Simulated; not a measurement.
# H_F (+1) in a 80-atom cell of BaLiF3 (Pm-3m), part 2 of 2

How does the lattice of BaLiF3 (Pm-3m) respond to H_F at charge +1, and which states lie at the filling edge? The model is a cell of 80 host atoms with 1 F taken out and 1 H put in.

Plane-wave PAW DFT, PBEsol; relaxation and single points of a defect supercell at fixed charge in a uniform background.

So far: Starting point; Relaxation, PBEsol.

### 2. Relaxation, PBEsol (continued)

Level of this step: plane-wave PAW DFT, PBEsol; relaxation of all atoms of a defect supercell at fixed charge in a uniform background.

The steps of the relaxation:

```
step  energy less that of the first step (eV)  largest force component (eV/Å)
   1                                   0.0000                          1.2361
   2                                  -0.8137                          0.6086
   3                                  -1.1302                          0.1522
   4                                  -1.2100                          0.0585
   5                                  -1.2164                          0.0097
```

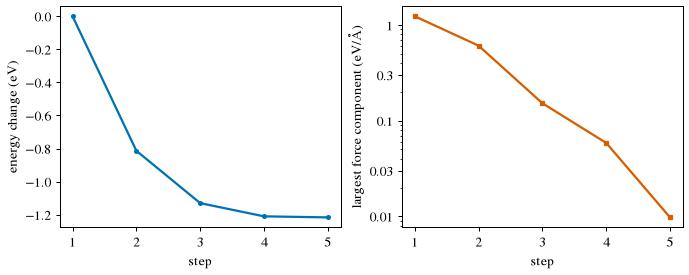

Energy and largest force along the relaxation.

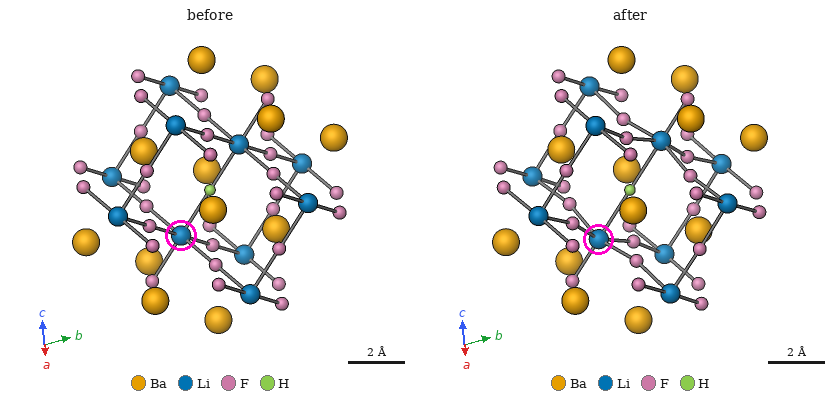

Before and after: the atoms that start within 5 Å of the centre. Li53, which moves most, is ringed if it is among them.

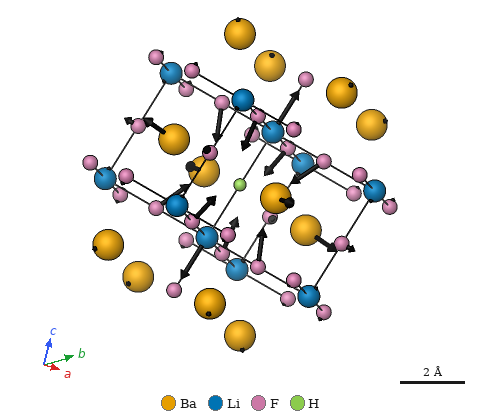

Displacements in the relaxation from the typed sites near the centre, exaggerated, the mean shift taken out; the longest in the cell stands for 0.16 Å.

The atoms that moved most (Å, from the sites as typed, ahead of the random displacement, the mean shift of all atoms taken out):

```
atom      dx      dy      dz  length
Li53  -0.165   0.000   0.000   0.165
Li14   0.164  -0.001  -0.001   0.164
  F8  -0.132  -0.002   0.060   0.145
 F57   0.131   0.003   0.060   0.144
 F40  -0.131   0.059   0.001   0.144
 F59   0.131   0.059  -0.002   0.144
 F58   0.126  -0.001  -0.060   0.140
 F49  -0.125  -0.059  -0.002   0.138
```

The largest force component ends at 0.0097 eV/Å, within the tolerance of 0.02 eV/Å. The energy fell by 1.22 eV, counted from the randomly displaced start.

Neighbours of H55 at the end:

```
atom  distance (Å)
Li53         2.142
Li14         2.145
 F57         2.659
 F59         2.660
  F8         2.660
 F40         2.662
 F58         2.672
 F60         2.673
 F49         2.675
 F77         2.676
```

### 3. Single point

The relaxed structure is kept and the sampling changed to a 2×2×2 shifted mesh. This run also reports how far each state near the gap is spread, and the spin density at the nuclei.

The sampling is now a 2×2×2 shifted mesh.

qp1_M1.point/input.yaml reads:

```yaml
crystal:
  checkpoint: "../qp1_M1.relax.run"
  host: checkpoint
total_charge: 1
basis:
  ecutwfc: 420
  xc_grid: 2
hamiltonian:
  xc: pbesol
kpoints:
  mp_grid: { grid: [2, 2, 2], shift: [0.5, 0.5, 0.5] }
magnetization:
  spin_polarized: true
  initial_magnetization: 1
  spin_locking: { lock_magnetization: hard }
scf:
  occupations: { method: fermi_dirac, width: 0.01 }
  max_iter: 80
output:
  forces: true
  eigenvalues: true
  charged_corrections:
    epsilon: 2.69
    static_epsilon: 15.66
    defect_position: [0.5, 0.25, 0.75]
  eigenstates: { localisation: true }
  populations: true
  efg: {}
checkpoint:
  read: "../qp1_M1.relax.run"
  write: "../qp1_M1.point.run"
  compress: false
  write_wavefunctions: false
  write_every: 100000
```

Started as:

```
$ dft run input.yaml --threads 4 --pin off --max-ram 7536MiB --backend cpu --events-out ev --progress --plain --runs-dir out
```

Numbers of over 12 decimals in the logs are rounded to 6 here.

Log:

```text
[...]
crystal.checkpoint: the structure is that of <dir>, a `relax` run, at its step 5: its result, under pbesol at a charge of 1 e; 80 atoms read, 0 with a starting moment; crystal.structure_sha256 for this input is
Ba: output.efg is read without spin–orbit coupling, which moves field gradients at and beside such atoms by some per cent and up to a factor of two; PAW files take it under magnetization.noncollinear and magnetization.spin_orbit
[...]
Crystal: 80 atoms, lattice volume = 992.541 Å³
Basis set: ecut = 420 eV, 19579 PW (Γ), exchange–correlation on 150×150×150 points (8 copies of the dense FFT grid, shifted against one another)
Bands: 349, of which v1, the nominal top of the filled ones, is band 269 counted from 1 (268 counted from 0)
Symmetry: 1 space group operations
[...]
k-points: 4 of 8 (time reversal used)
[...]
Stability of the state it starts from, as read at its close in the collinear treatment: not read negative (Ritz values of 1 − χ₀K, real part plus size of imaginary part, from 0.97 to 1.0, by its mixing steps under no symmetry); [...]
Starting moments: Σ|m| = 1 μB on 80 of 80 sites; this step starts from the density that it was given
[...]
iter 1 solved again at ethr=2.73e-7 eV; its pass at ethr=3.10e-3 eV (dr2=1.47e-3 eV) is discarded
SCF iter   1: F=—  HF=-134838.675967 eV  |F-HF|=—  |Δ(HF+E_count)|=         —  Δρ=3.38e-4 (↑3.26e-4 ↓3.38e-4)  dr2=2.68e-3  dr2_m=3.09e-5  M=1.000 μB ∫|m|=1.031 μB  β_m=0.30  ethr=2.73e-7  ⟨swp⟩=9.1  Hψ=20911  notcnv=0  defer=4
eigensolver tolerance schedule calibrated: the retry pair's looser diagonalisation under-reported the residual by θ = 0.45 (0.11/decade); [...]
[...]
SCF iter   2: F=—  HF=-134838.675390 eV  |F-HF|=—  |Δ(HF+E_count)|=   5.77e-4  Δρ=1.76e-4 (↑1.70e-4 ↓1.76e-4)  dr2=6.17e-4  dr2_m=1.72e-5  M=1.000 μB ∫|m|=1.031 μB  β_m=0.41  ethr=2.73e-7  ⟨swp⟩=2.4  Hψ=4056  notcnv=0  defer=4
[...]
SCF iter   8: F=-134838.676501 eV  HF=-134838.676501 eV  |F-HF|=2.33e-10  |Δ(HF+E_count)|=   3.49e-9  Δρ=1.36e-7 (↑1.31e-7 ↓1.36e-7)  dr2=4.87e-10  dr2_m=2.41e-12  M=1.000 μB ∫|m|=1.032 μB  ethr=1.01e-12  ⟨swp⟩=1.0  Hψ=7589  notcnv=0
SCF 1 converged in 8 iterations: F = -134838.676501 eV  dr2 = 4.87e-10
[...]
SCF converged after 8 iterations
[...]
an eigenvalue changed by more than its tolerance at an iteration that met the thresholds in force, so the SCF went on 1 time: the last check was not made
the last check of whether an eigenvalue changes by more than its tolerance under the output density was not made (no_room)
Magnetization: 1.0000 μB (269.0000 up, 268.0000 down)
Absolute magnetization: 1.0317 μB (∫|ρ↑−ρ↓|, with the PAW one-centre terms)
[...]
Per-site moments (μB) at R_I (Å): [(-4.733031632370492e-6, 1.140707), (5.577607321649926e-5, 1.143151), (8.519501527733922e-5, 0.810353), [... 77 left out ...]
Free energy (F): -134838.676501 eV
[...]
Internal energy: -134838.676501 eV  (E = F + TS)
E sigma→0 (E₀):  -134838.676501 eV
Fermi energy:    6.291061 (↑ 8.420403, ↓ 6.281024) eV
[...]
--- Forces (eV/Å), atoms counted from 1 ---
  atom   1  Ba     0.00009573    -0.00007674     0.00416637
  atom   2  Ba    -0.00311098    -0.00139170     0.00064992
  [... 5 atoms left out ...]
  atom   8  F      0.00821731     0.00223327    -0.00560098
  [... 5 atoms left out ...]
  atom  14  Li    -0.00720913    -0.00049532    -0.00121476
  [... 25 atoms left out ...]
  atom  40  F      0.00691088    -0.00346477     0.00215562
  [... 12 atoms left out ...]
  atom  53  Li     0.01080728    -0.00009341    -0.00097474
  [... 1 atom left out ...]
  atom  55  H      0.00109756     0.00231193     0.00252893
  [... 1 atom left out ...]
  atom  57  F     -0.00754828    -0.00199479    -0.00409245
  atom  58  F     -0.00448662    -0.00093350     0.01086566
  atom  59  F     -0.00704814    -0.00304680    -0.00002691
  atom  60  F     -0.00368795     0.00529510    -0.00359584
  [... 16 atoms left out ...]
  atom  77  F      0.00382024     0.00295664     0.00912021
  [... 3 atoms left out ...]
  max |Σ_I F_I| component: 9.10e-7 eV/Å
--- PAW observables at the nuclei: V_zz in 10²¹ V/m², potentials from the cell's mean, atoms counted from 1 ---
  [... 14 lines on atoms farther from the defect left out ...]
  atom   8  F  V_zz =    +1.732714   η = 0.1250   by run symmetry: allowed
            electrostatic potential = -740.472181 V   contact ρ = 3109.155505 e/Å³   contact ρ_s (e/Å³): all electrons +0.041146, valence +0.078843
  [... 10 lines on atoms farther from the defect left out ...]
  atom  14  Li V_zz =    +0.125232   η = 0.0030   by run symmetry: allowed
[...]
atom  40  F  V_zz =    +1.723300   η = 0.1269   by run symmetry: allowed
[...]
atom  53  Li V_zz =    +0.124435   η = 0.0053   by run symmetry: allowed
[...]
atom  55  H  V_zz =    +0.020809   η = 0.0306   by run symmetry: allowed
[...]
atom  57  F  V_zz =    +1.726543   η = 0.1303   by run symmetry: allowed
[...]
atom  58  F  V_zz =    +1.719542   η = 0.1259   by run symmetry: allowed
[...]
atom  59  F  V_zz =    +1.720843   η = 0.1316   by run symmetry: allowed
[...]
atom  60  F  V_zz =    +1.712058   η = 0.1280   by run symmetry: allowed
[...]
atom  77  F  V_zz =    +1.705081   η = 0.1347   by run symmetry: allowed
[...]
--- Charged-cell corrections in eV (Makov–Payne, q = +1.000 e, ε = 2.690 of the electrons, 15.660 with the ions) ---
[...]
E_corr1          = +0.774985  (monopole, q²α_M/2εL)
  F Makov-Payne    = n/a  (the rows are of the electrons' constant alone; dft place-levels tells what screens the charge)
[...]
--- Band table (eV; the first three rows and the last of 8) ---
[...]
[... further k-points left out ...]
--- Löwdin populations: 80 sites ---
  site symbol       q [e]    m [muB]
     0     Ba      8.1533     0.0000
     1     Ba      8.1506     0.0001
  [... 5 atoms left out ...]
     7      F      7.7358     0.0180
  [... 5 atoms left out ...]
    13     Li      2.3027     0.0072
  [... 25 atoms left out ...]
    39      F      7.7359     0.0179
  [... 12 atoms left out ...]
    52     Li      2.3027     0.0072
  [... 1 atom left out ...]
    54      H      1.0290     0.8057
  [... 1 atom left out ...]
    56      F      7.7358     0.0181
    57      F      7.7361     0.0174
    58      F      7.7358     0.0180
    59      F      7.7361     0.0174
  [... 16 atoms left out ...]
    76      F      7.7362     0.0172
  [... 3 atoms left out ...]
  spilling = 0.008792 (of n_electrons = 537.000000)
```

Wall time 6.8 min (4 threads of Arm Neoverse V1, shared host); peak memory 6.4 GiB.

Under PBEsol at a 2×2×2 shifted mesh the largest force component on this structure is 0.01 eV/Å.

From eigenstates.tsv, first k-point; energies on the run's zero. The participation number counts the atoms that a state is spread over, of 80; bands count from 0.

```
spin  band  energy (eV)  occupation  participation  largest share on  share
down   262        4.871        1.00           40.6               F36   0.04
down   263        4.883        1.00           43.3               F36   0.04
down   264        4.891        1.00           37.5                F6   0.05
down   265        4.927        1.00           36.7               F46   0.05
down   266        4.982        1.00           39.7               F25   0.05
down   267        4.994        1.00           45.4               F36   0.03
down   268        7.562        0.00            2.1               H55   0.69
down   269       11.823        0.00           43.3              Ba61   0.04
down   270       11.889        0.00           44.0              Ba61   0.04
down   271       12.947        0.00           27.9              Ba52   0.09
down   272       12.967        0.00           37.7              Ba11   0.05
  up   263        4.879        1.00           43.0               F36   0.04
  up   264        4.888        1.00           37.1                F6   0.05
  up   265        4.923        1.00           35.7               F46   0.05
  up   266        4.952        1.00            8.8               H55   0.29
  up   267        4.981        1.00           39.0               F25   0.05
  up   268        4.991        1.00           44.6               F30   0.03
  up   269       11.821        0.00           43.4              Ba61   0.04
  up   270       11.878        0.00           44.0              Ba61   0.04
  up   271       12.821        0.00           20.0               H55   0.13
  up   272       12.889        0.00           27.6               H55   0.10
  up   273       13.011        0.00           37.1              Ba11   0.05
```

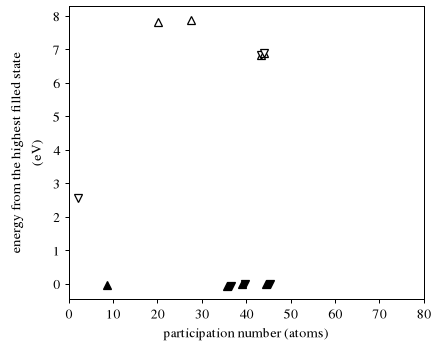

States next to the filling edge at the first k-point: energy against spread. Filled marks are occupied, open marks empty; triangles up and down are the spins.

Under PBEsol at the first k-point of a 2×2×2 shifted mesh, the highest filled state is spin down, spread over 45 of 80 atoms, and the lowest empty one, 2.57 eV above it, is spin down, spread over 2 of 80 atoms.

Valence electrons by atom (Löwdin), nearest atoms first, with the excess over far atoms of the same element, which can also hold differences between inequivalent host sites (the log counts sites from 0):

```
atom  distance from the centre (Å)  electrons  excess
 H55                          0.02      1.029       -
Li53                          2.14      2.303  -0.003
Li14                          2.14      2.303  -0.003
 F58                          2.66      7.736  -0.008
 F59                          2.66      7.736  -0.009
 F77                          2.66      7.736  -0.008
 F40                          2.67      7.736  -0.009
 F57                          2.67      7.736  -0.009
```

The largest moments in the atoms' spheres: H55 0.63, F57 0.02, F8 0.02, F59 0.02, F40 0.02, F58 0.02 μB.

Isotropic hyperfine couplings from the contact spin densities (Fermi contact term with core polarisation, no dipolar part), the largest:

```
atom  isotope  distance from the centre (Å)  contact spin density (e/Å³)  A (MHz)
 H55       1H                          0.02                         1.96   1295.6
 F57      19F                          2.67                       0.0413     25.8
  F8      19F                          2.67                       0.0411     25.7
 F59      19F                          2.66                       0.0411     25.6
 F40      19F                          2.67                       0.0407     25.4
 F58      19F                          2.66                       0.0395     24.7
 F60      19F                          2.67                       0.0393     24.5
 F49      19F                          2.67                       0.0391     24.4
 F77      19F                          2.66                       0.0390     24.3
Ba41    137Ba                          2.92                       0.0565      4.2
```

From the caveats of place-levels on the PBEsol run of this state at a 2×2×2 shifted mesh, each cut to its opening words:

- charge +1 (1 μB): its alignment with the host at atomic sites is doubtful: the mean over the far sites moves by -0.0621 eV from their farther parts to their nearer, more than [...]
- charge +1 (1 μB): its displacements don't fall off away from the defect: farther atoms stand 0.011 Å off the host's places

### 4. Results

- charge: +1
- total moment: 1.00 μB, locked in the input
- energy gained in the first finished relaxation of this state as set up: 1.22 eV, from the randomly displaced start
- largest displacement from the ideal sites: 0.16 Å
- neighbours of H55: Li 2.14, Li 2.15, F 2.66, F 2.66, F 2.66, F 2.66, F 2.67, F 2.67, F 2.67, F 2.68 Å
- correction by place-levels, image charge and alignment (PBEsol): 0.07 eV
- move of H55 off its site: 0.01 Å
- highest filled state at the first k-point: spin down, spread over 45 of 80 atoms
- lowest empty state at the first k-point: 2.57 eV above it, spin down, spread over 2 of 80 atoms
- largest moment in an atom's sphere: 0.63 μB on H55
- largest contact hyperfine coupling: 1296 MHz (1H, H55)

At charge +1 the cell relaxes by 1.22 eV from its start (a figure that depends in part on that start) in its first finished relaxation; after the last one (PBEsol) atoms stand up to 0.16 Å from the ideal sites; at the first k-point the highest filled state is spread over 45 of 80 atoms and the lowest empty one lies 2.57 eV above it. place-levels (PBEsol) holds charge +1 at 1 μB, and puts (+1/0) at 1.93 eV above the valence top, with a gap of 6.62 eV. The energy fell by 1.216 eV from the randomly displaced start; against the sites as typed, Li53 ends farthest off, by 0.16 Å, once the mean shift is taken out. Against a neutral run at the same places, place-levels reads the difference in charge as narrow (0.45 Å where it is widest against the cell, wide from 1.58 Å); the carrier so read can be that of either run. Keep in mind: PBEsol makes the gap too small and tends to spread out bound carriers; spin–orbit coupling, which can matter with heavy atoms, is left out.

[Logs are printed without paths, hosts, clocks, repeated set-up lines and the standing remarks that a program may print on its own settings, such as how far it seeks lower states.]

[Hosts, paths, dates, database ids (printed as entryN), source tags and the programs' standing remarks are cut or masked in the printed files.]

[A defect's name tells the site on which it was built; relaxed atoms can leave that site.]

[For some hosts the program warned that the k-mesh of the response run may be too coarse for force constants and the static dielectric constant; such warnings are not shown here.]
